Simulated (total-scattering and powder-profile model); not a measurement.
# V₆O₁₃: the same powder, randomly packed and textured

V₆O₁₃, orthorhombic, space group Fmmm (No. 69), with a = 3.765 Å, b = 12.021 Å and c = 20.101 Å (computed by DFT). The lines were simulated for X-rays of 0.3542 Å, once for crystallites that point in all directions alike and once for a sample with a preferred orientation. Lines that stand closer than their width are drawn as one, and each pattern is scaled to its own strongest.

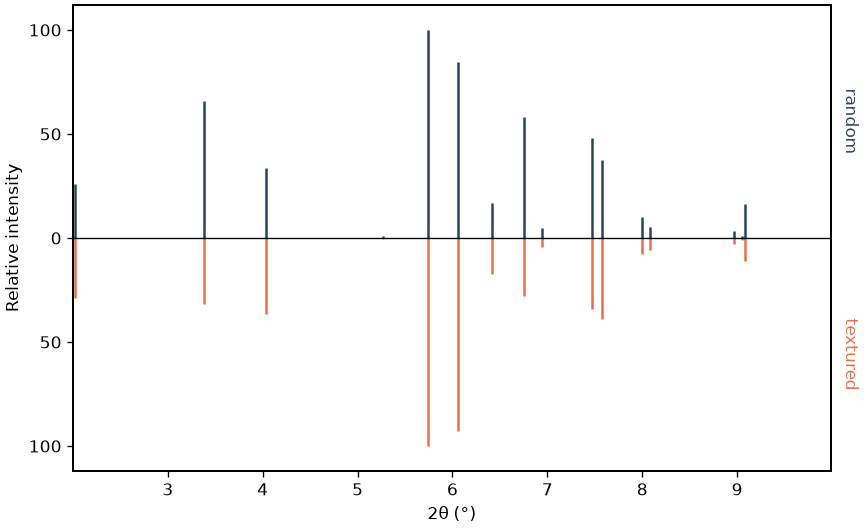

(020) at 3.4° changes most, from 66 % to 32 % of the strongest peak. The texture follows the March–Dollase function with parameter 1.2, over 1: crystallites lie mostly with (010) planes standing on the sample's surface, as needles do, and reflections of planes near to (010) lose. All lines stay in place. Only the intensities mislead, for instance when they are used to find atomic positions or phase fractions. Whether V₆O₁₃ takes this structure at room conditions isn't tested here.
